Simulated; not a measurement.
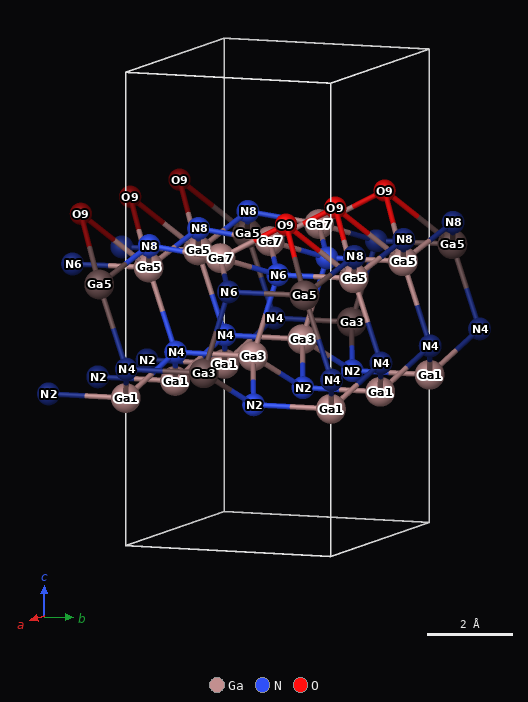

Figure 1. The input geometry (ball-and-stick view of the 2 × 1 repeat of the cell, with the vacuum cut short, seen slightly off an axis; neighbours outside the cell are drawn fainter; atoms are numbered from 1 in the order of the input). An atom can appear more than once, as a periodic image.

**Geometry relaxation of Ga4N4O (part 1 of 4)**

- system: Ga4N4O (slab, 9 atoms in the cell)
- method: DFT PBE, scalar-relativistic, plane waves, PAW, PAW set soft_1, spin-polarised

The structure derives from an entry of the Crystallography Open Database. The input holds or restrains some coordinates. Forces given for the steps count only the free coordinates. Figures and captions count atoms from 1; the log counts them from 0 in places.

Input file:
```yaml
crystal:
  lattice:
    - [3.2186527183, 0.0, 0.0]
    - [0.0, 5.2434880756, 0.0]
    - [0.0, 0.0, 19.1910778342]
  atoms:
    - { symbol: Ga, position: [0.0, 0.0008659247, 0.20843019] }
    - { symbol: "N", position: [0.0, 0.6241340753, 0.20843019] }
    - { symbol: Ga, position: [0.5, 0.5008659247, 0.2568456576] }
    - { symbol: "N", position: [0.5, 0.1241340753, 0.2568456576] }
    - { symbol: Ga, position: [0.5, 0.9918618147, 0.3610150164] }
    - { symbol: "N", position: [0.5, 0.6214454682, 0.3602829983] }
    - { symbol: Ga, position: [0.0, 0.462316421, 0.389709082] }
    - { symbol: "N", position: [0.0, 0.1155219638, 0.4007632036] }
    - { symbol: O, position: [0.0, 0.7821886305, 0.4360120421], spin: 2.0 }
basis:
  ecutwfc: 420
kpoints:
  mp_grid: { grid: [8, 5, 1] }
hamiltonian:
  xc: pbe
  pseudopotentials: { kind: paw, paw: { folder: soft_1 } }
scf:
  occupations: { method: gaussian, width: 0.05 }
output:
  forces: true
  eigenvalues: true
  populations: true
  write_density: true
  write_potential: true
  elf: true
  volumetric_format: npy
magnetization:
  spin_polarized: true
relax:
  adjacent_minimum: "off"
  f_tol: 0.025
  max_steps: 16
  constraints: [{ sites: [0, 1, 2, 3, 4, 5, 6, 7] }, { sites: [8], fix: xy }]
efield:
  axis: 3
  dipole_correction: true
  ramp_width: 0.04
```

Hardware: 4 threads of AMD EPYC (Zen 5), 32 GiB of memory available, shared host.

Run as:
```bash
dft run input.yaml --threads 4 --pin off --max-ram 12288MiB --backend cpu --events-out ev --progress --plain --runs-dir out
```

Log:
```
Engine: dft, x86_64-unknown-linux-gnu
Pseudopotentials: kind: paw
Pseudopotential: Ga, paw, valence charge 13, recommended cutoff 420 eV (normal), [file]
Pseudopotential: N, paw, valence charge 5, recommended cutoff 420 eV (normal), [file]
Pseudopotential: O, paw, valence charge 6, recommended cutoff 420 eV (normal), [file]
Functional definition: PBE
  parameter kappa = 0.804
  parameter beta = 0.06672455060314922
  exchange = pbe_x(kappa = kappa, mu = beta*pi^2/3)
  correlation = pbe_c(beta = beta)
Crystal: 9 atoms, lattice volume = 323.887 Å³
Basis set: ecut = 420 eV, 6387 PW (Γ), exchange–correlation on 48×72×270 points (8 copies of the dense FFT grid, shifted against one another)
Bands: 49, of which v1, the nominal top of the filled ones, is band 39 counted from 1 (38 counted from 0)
Symmetry: 2 space group operations
k-points: 15 of 40 (time reversal used)
Non-local potential: Ga, projectors of the file, l = 0: 2, l = 1: 2, l = 2: 3, l = 3: 1
Non-local potential: N, projectors of the file, l = 0: 2, l = 1: 2, l = 2: 1
Non-local potential: O, projectors of the file, l = 0: 2, l = 1: 2, l = 2: 1
PAW form: soft (Blöchl's): semilocal exchange-correlation on the pseudo side does not see the compensation charge
PAW one-centre angular grid: Ga, 590 points (default); XC on 64 Gauss nodes
PAW one-centre angular grid: N, 110 points (default); XC on 64 Gauss nodes
PAW one-centre angular grid: O, 110 points (default); XC on 64 Gauss nodes
Initial density: superposition of atomic densities (neutral atoms: chi_scale 0, normalization atom)
Starting moments: Σ|m| = 2 μB on 1 of 9 sites
Initial wavefunctions: pseudopotential atomic-orbital guess
Functional: x = pbe(κ = 0.804, μ = 0.2195149727645171), c = pbe(β = 0.06672455060314922)
SCF iter   1: F=—  HF=-17238.133951 eV  |F-HF|=—  |Δ(HF+E_count)|=         —  Δρ=4.80e-2 (↑4.80e-2 ↓4.31e-2)  dr2=3.22e1  dr2_m=3.40e-1  M=2.000 μB ∫|m|=2.015 μB  β_m=0.30  ethr=3.10e-3  p=-0.000 e·Å  D=-9.76e-7 V/Å  ΔV_dip=0.00 eV  dr2_dipole=7.46e-2  V_vac-E_F(+/−)=9.05/9.05 eV  ⟨swp⟩=6.7  Hψ=6237  notcnv=0  defer=6
efield: sawtooth ramp at fractional position 0.8022 (placed from the atoms, in the widest stretch of the axis that holds none; the zero of the levels goes with the place), width 0.0400; the density the first Hamiltonian is built on has a dipole p = -0.000 e·Å; the dipole correction subtracts the counter field D = -9.76e-7 V/Å, which shifts the + side's vacuum level by +0.00 eV against the − side's; the planar-averaged density in the ramp window peaks in size at 5.3e-6 e/Å³
preconditioner: auto → Resta (q_TF=auto, 2.152 Å⁻¹)  ε∞=2.5  [insulator: Δε(μ)=0.068 eV  Ē_g=15.034 eV  σ=0.050 eV  W_gap=0.62  n_scr=44 (ndim 8)  ℏωp=18.2 eV  f_vac=0.619  D(μ)=1.60/eV (n_scr^D=4)  ε∞_Penn≈2.5  vacuum switching on, ρ_ref=1.6e-2 e/Å³]
spin=Collinear: Resta preconditioning applied to the charge; magnetization (m = ρ↑ − ρ↓) channel mixes plain (no charge-response kernel on spin).
SCF iter   2: F=—  HF=-17230.757690 eV  |F-HF|=—  |Δ(HF+E_count)|=    7.38e0  Δρ=3.87e-2 (↑2.04e-2 ↓3.87e-2)  dr2=6.42e0  dr2_m=1.39e0  M=0.676 μB ∫|m|=0.817 μB  β_m=0.30  ethr=3.10e-3  p=-0.080 e·Å  D=-4.49e-2 V/Å  ΔV_dip=0.86 eV  dr2_dipole=1.91e-1  V_vac-E_F(+/−)=7.60/6.74 eV  ⟨swp⟩=3.1  Hψ=3288  notcnv=0  defer=112  κ⁻¹=1.0e0(r=1)
preconditioner: auto → LDOS  [metal: Δε(μ)=0.018 eV  Ē_g=15.215 eV  σ=0.050 eV  W_gap=0.20  n_scr=44 (ndim 8)  ℏωp=18.2 eV  f_vac=0.624  D(μ)=11.59/eV (n_scr^D=96)]
spin=Collinear: LDOS preconditioning applied to the charge; magnetization (m = ρ↑ − ρ↓) channel mixes plain (no charge-response kernel on spin).
SCF iter   3: F=—  HF=-17230.524262 eV  |F-HF|=—  |Δ(HF+E_count)|=   2.33e-1  Δρ=3.55e-2 (↑1.71e-2 ↓3.55e-2)  dr2=5.49e0  dr2_m=1.16e0  M=0.118 μB ∫|m|=0.526 μB  β_m=0.30  ethr=3.10e-3  p=-0.115 e·Å  D=-6.43e-2 V/Å  ΔV_dip=1.23 eV  dr2_dipole=6.75e-2  V_vac-E_F(+/−)=7.22/5.98 eV  ⟨swp⟩=2.3  Hψ=1946  notcnv=0  defer=109  κ⁻¹=1.8e-2(r=2)
SCF iter   4: F=—  HF=-17230.372196 eV  |F-HF|=—  |Δ(HF+E_count)|=   1.52e-1  Δρ=2.63e-2 (↑1.12e-2 ↓2.63e-2)  dr2=3.36e0  dr2_m=6.10e-1  M=0.097 μB ∫|m|=0.457 μB  β_m=0.30  ethr=3.10e-3  p=-0.127 e·Å  D=-7.09e-2 V/Å  ΔV_dip=1.36 eV  dr2_dipole=3.92e-2  V_vac-E_F(+/−)=7.00/5.64 eV  ⟨swp⟩=2.1  Hψ=1555  notcnv=0  defer=109  κ⁻¹=7.2e-3(r=3)
SCF iter   5: F=—  HF=-17230.017358 eV  |F-HF|=—  |Δ(HF+E_count)|=   3.55e-1  Δρ=1.15e-2 (↑1.15e-2 ↓7.30e-3)  dr2=3.91e-1  dr2_m=6.24e-2  M=1.231 μB ∫|m|=1.244 μB  β_m=0.30  ethr=3.10e-3  p=-0.151 e·Å  D=-8.45e-2 V/Å  ΔV_dip=1.62 eV  dr2_dipole=4.37e-3  V_vac-E_F(+/−)=6.42/4.80 eV  ⟨swp⟩=2.5  Hψ=1935  notcnv=0  defer=112  κ⁻¹=1.0e-3(r=4)
SCF iter   6: F=—  HF=-17230.080878 eV  |F-HF|=—  |Δ(HF+E_count)|=   6.35e-2  Δρ=1.24e-2 (↑5.05e-3 ↓1.24e-2)  dr2=4.91e-1  dr2_m=1.77e-1  M=0.453 μB ∫|m|=0.536 μB  β_m=0.30  ethr=5.02e-4  p=-0.152 e·Å  D=-8.49e-2 V/Å  ΔV_dip=1.63 eV  dr2_dipole=1.53e-2  V_vac-E_F(+/−)=6.51/4.88 eV  ⟨swp⟩=2.7  Hψ=2605  notcnv=0  defer=108  κ⁻¹=9.3e-4(r=5)
SCF iter   7: F=—  HF=-17230.079698 eV  |F-HF|=—  |Δ(HF+E_count)|=   1.18e-3  Δρ=8.13e-3 (↑4.55e-3 ↓8.13e-3)  dr2=1.40e-1  dr2_m=9.52e-2  M=0.457 μB ∫|m|=0.522 μB  β_m=0.30  ethr=5.02e-4  p=-0.158 e·Å  D=-8.82e-2 V/Å  ΔV_dip=1.69 eV  dr2_dipole=4.78e-3  V_vac-E_F(+/−)=6.40/4.71 eV  ⟨swp⟩=2.1  Hψ=1716  notcnv=0  defer=104  κ⁻¹=2.0e-4(r=6)
SCF iter   8: F=—  HF=-17230.085901 eV  |F-HF|=—  |Δ(HF+E_count)|=   6.20e-3  Δρ=5.23e-3 (↑3.72e-3 ↓5.23e-3)  dr2=3.49e-2  dr2_m=5.14e-2  M=0.470 μB ∫|m|=0.521 μB  β_m=0.30  ethr=1.79e-4  p=-0.163 e·Å  D=-9.11e-2 V/Å  ΔV_dip=1.75 eV  dr2_dipole=8.24e-4  V_vac-E_F(+/−)=6.34/4.59 eV  ⟨swp⟩=2.4  Hψ=1713  notcnv=0  defer=103  κ⁻¹=4.6e-5(r=7)
SCF iter   9: F=—  HF=-17230.092505 eV  |F-HF|=—  |Δ(HF+E_count)|=   6.60e-3  Δρ=3.48e-3 (↑3.00e-3 ↓3.48e-3)  dr2=4.91e-3  dr2_m=3.00e-2  M=0.470 μB ∫|m|=0.512 μB  β_m=0.30  ethr=4.48e-5  p=-0.164 e·Å  D=-9.14e-2 V/Å  ΔV_dip=1.75 eV  dr2_dipole=8.44e-5  V_vac-E_F(+/−)=6.34/4.59 eV  ⟨swp⟩=2.1  Hψ=2014  notcnv=0  defer=97  κ⁻¹=3.5e-6(r=8)
SCF iter  10: F=—  HF=-17230.098262 eV  |F-HF|=—  |Δ(HF+E_count)|=   5.76e-3  Δρ=2.92e-3 (↑2.76e-3 ↓2.92e-3)  dr2=1.41e-3  dr2_m=2.35e-2  M=0.431 μB ∫|m|=0.472 μB  β_m=1.20  ethr=6.29e-6  p=-0.164 e·Å  D=-9.16e-2 V/Å  ΔV_dip=1.76 eV  dr2_dipole=2.04e-7  V_vac-E_F(+/−)=6.35/4.59 eV  ⟨swp⟩=2.1  Hψ=2757  notcnv=0  defer=97
Mixer restart at iter 10: flushing history
spin-set hold released at iteration 10 (site moments contracting): the magnetisation degrees of freedom join the quasi-Newton model from the next iteration; the mixer history was flushed
SCF iter  11: F=—  HF=-17230.108803 eV  |F-HF|=—  |Δ(HF+E_count)|=   1.05e-2  Δρ=3.11e-3 (↑2.44e-3 ↓3.11e-3)  dr2=2.48e-2  dr2_m=1.60e-2  M=0.210 μB ∫|m|=0.276 μB  β_m=0.65  ethr=1.81e-6  p=-0.164 e·Å  D=-9.16e-2 V/Å  ΔV_dip=1.76 eV  dr2_dipole=3.61e-5  V_vac-E_F(+/−)=6.35/4.59 eV  ⟨swp⟩=3.0  Hψ=2828  notcnv=0  defer=97
density mixer auto → msr1: a metal under ldos (density of states about μ 0.88 of a free-electron gas's, 44 screened modes)
SCF iter  12: F=—  HF=-17230.120895 eV  |F-HF|=—  |Δ(HF+E_count)|=   1.21e-2  Δρ=2.89e-3 (↑1.90e-3 ↓2.89e-3)  dr2=2.00e-2  dr2_m=1.34e-2  M=0.131 μB ∫|m|=0.207 μB  β_m=0.82  ethr=1.81e-6  p=-0.164 e·Å  D=-9.14e-2 V/Å  ΔV_dip=1.75 eV  dr2_dipole=8.86e-6  V_vac-E_F(+/−)=6.36/4.61 eV  ⟨swp⟩=2.8  Hψ=2866  notcnv=0  defer=97
SCF iter  13: F=—  HF=-17230.128730 eV  |F-HF|=—  |Δ(HF+E_count)|=   7.84e-3  Δρ=7.74e-4 (↑3.74e-4 ↓7.74e-4)  dr2=3.64e-3  dr2_m=5.01e-4  M=0.020 μB ∫|m|=0.118 μB  β_m=0.89  ethr=1.81e-6  p=-0.163 e·Å  D=-9.08e-2 V/Å  ΔV_dip=1.74 eV  dr2_dipole=5.80e-4  V_vac-E_F(+/−)=6.38/4.64 eV  ⟨swp⟩=3.1  Hψ=3323  notcnv=0  defer=92
SCF iter  14: F=—  HF=-17230.130049 eV  |F-HF|=—  |Δ(HF+E_count)|=   1.32e-3  Δρ=4.62e-4 (↑2.51e-4 ↓4.62e-4)  dr2=1.33e-3  dr2_m=1.76e-4  M=0.030 μB ∫|m|=0.107 μB  β_m=0.89  ethr=1.81e-6  p=-0.164 e·Å  D=-9.18e-2 V/Å  ΔV_dip=1.76 eV  dr2_dipole=6.03e-5  V_vac-E_F(+/−)=6.38/4.62 eV  ⟨swp⟩=2.3  Hψ=2911  notcnv=0  defer=86
SCF iter  15: F=—  HF=-17230.130098 eV  |F-HF|=—  |Δ(HF+E_count)|=   4.93e-5  Δρ=3.67e-4 (↑2.79e-4 ↓3.67e-4)  dr2=5.57e-4  dr2_m=1.86e-4  M=0.035 μB ∫|m|=0.098 μB  β_m=0.77  ethr=1.71e-6  p=-0.165 e·Å  D=-9.22e-2 V/Å  ΔV_dip=1.77 eV  dr2_dipole=9.27e-8  V_vac-E_F(+/−)=6.38/4.61 eV  ⟨swp⟩=2.0  Hψ=2440  notcnv=0  defer=86
SCF iter  16: F=—  HF=-17230.130122 eV  |F-HF|=—  |Δ(HF+E_count)|=   2.43e-5  Δρ=1.56e-4 (↑1.34e-4 ↓1.56e-4)  dr2=2.62e-5  dr2_m=5.66e-5  M=0.025 μB ∫|m|=0.088 μB  β_m=0.86  ethr=7.15e-7  p=-0.165 e·Å  D=-9.23e-2 V/Å  ΔV_dip=1.77 eV  dr2_dipole=4.15e-8  V_vac-E_F(+/−)=6.38/4.61 eV  ⟨swp⟩=2.0  Hψ=2634  notcnv=0  defer=86
SCF iter  17: F=—  HF=-17230.130232 eV  |F-HF|=—  |Δ(HF+E_count)|=   1.10e-4  Δρ=1.66e-4 (↑1.66e-4 ↓1.50e-4)  dr2=1.23e-4  dr2_m=3.40e-5  M=0.011 μB ∫|m|=0.076 μB  β_m=0.86  ethr=2.00e-8  p=-0.165 e·Å  D=-9.24e-2 V/Å  ΔV_dip=1.77 eV  dr2_dipole=4.55e-7  V_vac-E_F(+/−)=6.37/4.60 eV  ⟨swp⟩=24.9  Hψ=17805  notcnv=0
SCF iter  18: F=—  HF=-17230.130245 eV  |F-HF|=—  |Δ(HF+E_count)|=   1.24e-5  Δρ=1.26e-4 (↑1.26e-4 ↓1.20e-4)  dr2=4.67e-5  dr2_m=3.27e-5  M=0.007 μB ∫|m|=0.071 μB  β_m=0.93  ethr=3.35e-8  p=-0.165 e·Å  D=-9.23e-2 V/Å  ΔV_dip=1.77 eV  dr2_dipole=5.33e-8  V_vac-E_F(+/−)=6.38/4.60 eV  ⟨swp⟩=2.0  Hψ=2565  notcnv=0
SCF iter  19: F=—  HF=-17230.130313 eV  |F-HF|=—  |Δ(HF+E_count)|=   6.81e-5  Δρ=9.95e-5 (↑7.36e-5 ↓9.95e-5)  dr2=2.80e-5  dr2_m=1.74e-5  M=0.000 μB ∫|m|=0.056 μB  β_m=0.97  ethr=3.35e-8  p=-0.166 e·Å  D=-9.25e-2 V/Å  ΔV_dip=1.77 eV  dr2_dipole=8.67e-7  V_vac-E_F(+/−)=6.38/4.60 eV  ⟨swp⟩=2.8  Hψ=2687  notcnv=0
SCF iter  20: F=—  HF=-17230.130352 eV  |F-HF|=—  |Δ(HF+E_count)|=   3.94e-5  Δρ=7.75e-5 (↑7.75e-5 ↓5.89e-5)  dr2=3.31e-5  dr2_m=8.62e-6  M=-0.001 μB ∫|m|=0.045 μB  β_m=0.86  ethr=3.35e-8  p=-0.165 e·Å  D=-9.21e-2 V/Å  ΔV_dip=1.77 eV  dr2_dipole=1.40e-6  V_vac-E_F(+/−)=6.38/4.61 eV  ⟨swp⟩=2.2  Hψ=2563  notcnv=0
SCF iter  21: F=—  HF=-17230.130363 eV  |F-HF|=—  |Δ(HF+E_count)|=   1.09e-5  Δρ=5.27e-5 (↑5.27e-5 ↓3.20e-5)  dr2=4.62e-6  dr2_m=4.75e-6  M=-0.001 μB ∫|m|=0.036 μB  β_m=0.93  ethr=2.00e-8  p=-0.165 e·Å  D=-9.23e-2 V/Å  ΔV_dip=1.77 eV  dr2_dipole=6.16e-8  V_vac-E_F(+/−)=6.38/4.60 eV  ⟨swp⟩=15.2  Hψ=14211  notcnv=0
SCF iter  22: F=—  HF=-17230.130375 eV  |F-HF|=—  |Δ(HF+E_count)|=   1.18e-5  Δρ=3.69e-5 (↑3.34e-5 ↓3.69e-5)  dr2=3.22e-6  dr2_m=2.94e-6  M=-0.001 μB ∫|m|=0.029 μB  β_m=0.96  ethr=5.92e-9  p=-0.165 e·Å  D=-9.23e-2 V/Å  ΔV_dip=1.77 eV  dr2_dipole=4.52e-8  V_vac-E_F(+/−)=6.38/4.60 eV  ⟨swp⟩=14.7  Hψ=15088  notcnv=0
SCF iter  23: F=—  HF=-17230.130384 eV  |F-HF|=—  |Δ(HF+E_count)|=   9.62e-6  Δρ=2.61e-5 (↑2.61e-5 ↓2.61e-5)  dr2=9.09e-7  dr2_m=1.76e-6  M=-0.002 μB ∫|m|=0.019 μB  β_m=0.98  ethr=4.13e-9  p=-0.165 e·Å  D=-9.23e-2 V/Å  ΔV_dip=1.77 eV  dr2_dipole=6.21e-11  V_vac-E_F(+/−)=6.38/4.60 eV  ⟨swp⟩=13.7  Hψ=15098  notcnv=0
SCF iter  24: F=—  HF=-17230.130389 eV  |F-HF|=—  |Δ(HF+E_count)|=   4.66e-6  Δρ=2.21e-5 (↑2.21e-5 ↓1.97e-5)  dr2=9.08e-7  dr2_m=1.10e-6  M=-0.002 μB ∫|m|=0.014 μB  β_m=0.99  ethr=1.17e-9  p=-0.165 e·Å  D=-9.24e-2 V/Å  ΔV_dip=1.77 eV  dr2_dipole=3.22e-8  V_vac-E_F(+/−)=6.38/4.60 eV  ⟨swp⟩=15.4  Hψ=13427  notcnv=0
SCF iter  25: F=—  HF=-17230.130392 eV  |F-HF|=—  |Δ(HF+E_count)|=   3.63e-6  Δρ=1.59e-5 (↑1.22e-5 ↓1.59e-5)  dr2=5.25e-7  dr2_m=4.84e-7  M=-0.002 μB ∫|m|=0.007 μB  β_m=1.00  ethr=1.16e-9  p=-0.165 e·Å  D=-9.23e-2 V/Å  ΔV_dip=1.77 eV  dr2_dipole=3.13e-10  V_vac-E_F(+/−)=6.38/4.60 eV  ⟨swp⟩=14.0  Hψ=14754  notcnv=0
SCF iter  26: F=—  HF=-17230.130394 eV  |F-HF|=—  |Δ(HF+E_count)|=   1.35e-6  Δρ=1.11e-5 (↑8.77e-6 ↓1.11e-5)  dr2=6.19e-7  dr2_m=1.53e-7  M=-0.001 μB ∫|m|=0.003 μB  β_m=0.94  ethr=6.72e-10  p=-0.165 e·Å  D=-9.23e-2 V/Å  ΔV_dip=1.77 eV  dr2_dipole=4.72e-9  V_vac-E_F(+/−)=6.38/4.60 eV  ⟨swp⟩=13.3  Hψ=12497  notcnv=0
SCF iter  27: F=—  HF=-17230.130394 eV  |F-HF|=—  |Δ(HF+E_count)|=   3.65e-7  Δρ=5.54e-6 (↑4.02e-6 ↓5.54e-6)  dr2=1.65e-7  dr2_m=3.05e-8  M=-0.001 μB ∫|m|=0.001 μB  β_m=0.82  ethr=6.72e-10  p=-0.165 e·Å  D=-9.23e-2 V/Å  ΔV_dip=1.77 eV  dr2_dipole=9.26e-9  V_vac-E_F(+/−)=6.38/4.60 eV  ⟨swp⟩=13.3  Hψ=12349  notcnv=0
SCF iter  28: F=—  HF=-17230.130394 eV  |F-HF|=—  |Δ(HF+E_count)|=   3.25e-8  Δρ=3.56e-6 (↑3.36e-6 ↓3.56e-6)  dr2=9.21e-8  dr2_m=2.03e-8  M=-0.000 μB ∫|m|=0.001 μB  β_m=0.73  ethr=2.12e-10  p=-0.165 e·Å  D=-9.23e-2 V/Å  ΔV_dip=1.77 eV  dr2_dipole=1.77e-9  V_vac-E_F(+/−)=6.38/4.60 eV  ⟨swp⟩=11.9  Hψ=11398  notcnv=0
SCF iter  29: F=-17230.130394 eV  HF=-17230.130394 eV  |F-HF|=1.02e-9  |Δ(HF+E_count)|=   3.05e-8  Δρ=2.50e-6 (↑2.06e-6 ↓2.50e-6)  dr2=2.24e-8  dr2_m=1.01e-8  M=-0.000 μB ∫|m|=0.000 μB  ethr=1.18e-10  p=-0.165 e·Å  D=-9.23e-2 V/Å  ΔV_dip=1.77 eV  dr2_dipole=3.07e-10  V_vac-E_F(+/−)=6.38/4.60 eV  ⟨swp⟩=11.7  Hψ=10511  notcnv=0
WARN: the starting moments were not kept: the SCF closed with an absolute magnetisation of 4.9e-4 μB, where they sum to 2 μB in size (1 site). That is at most 0.1 of that sum. Measured as dr2_m measures the in/out step, that magnetisation stands 1.4e-7 eV from none, at or under the dr2_threshold of 1.6e-5 eV: it is no larger than a step whose dr2_m would equal this threshold. The system may hold no moment; this SCF shows only that its start led to no more than that. To try another start: raise the starting moments (crystal.atoms[].spin, magnetization.per_species, magnetization.initial_magnetization, or on a non-collinear deck that types none of these the spinor_matrix: blocks that start its atoms; where the total moment is fixed, keep their sum and leave initial_magnetization as it is; typed ones take the place of any that the run laid by itself, positive ones on a crystal's lanthanoids without a Hubbard term where scf.initial_density.shell_occupations: [] is typed) or, if the notice of its spin-set hold's release reads "site moments contracting" or "site moments show no strong build", lengthen the hold (scf.mixing.spin_hold: { on: { confirm: 4 } }). Each may lead to a state that holds a moment. A second SCF, from the converged charge density, with the starting moments and any scf.initial_density.shell_occupations laid on it anew, would have followed, and was not run: the deck does not ask for one (magnetization.retry_lost_moments is false, the default). To let it run, set magnetization.retry_lost_moments: true and run the deck again, where that key's refused combinations let it; where memory then withholds it, that run's warning says so.
SCF 1 converged in 29 iterations: F = -17230.130394 eV  dr2 = 2.24e-8
  greatest PAW one-centre occupation: 0.996 electrons in one spin orbital (limit 2), on the Ga atom at site 4 (counted from 0), in its partial waves of l = 2
relax step   1: F+E_penalty+E_count = -17230.13039426 eV  Δ(F+E_penalty+E_count) = +0.000e0 eV  max|allowed force component| = 2.695e0 eV/Å  Δτ_max = 0.0000 Å  (29 SCF iters, dr2 threshold 1.56e-5 eV, accepted)
Initial density: handed on by an earlier stage of this run
Starting moments: Σ|m| = 2 μB on 1 of 9 sites; this step starts from the density that it was given
Initial wavefunctions: those handed on with the density
iter 1 solved again at ethr=5.63e-4 eV; its pass at ethr=3.10e-3 eV (dr2=4.39e-1 eV) is discarded
```
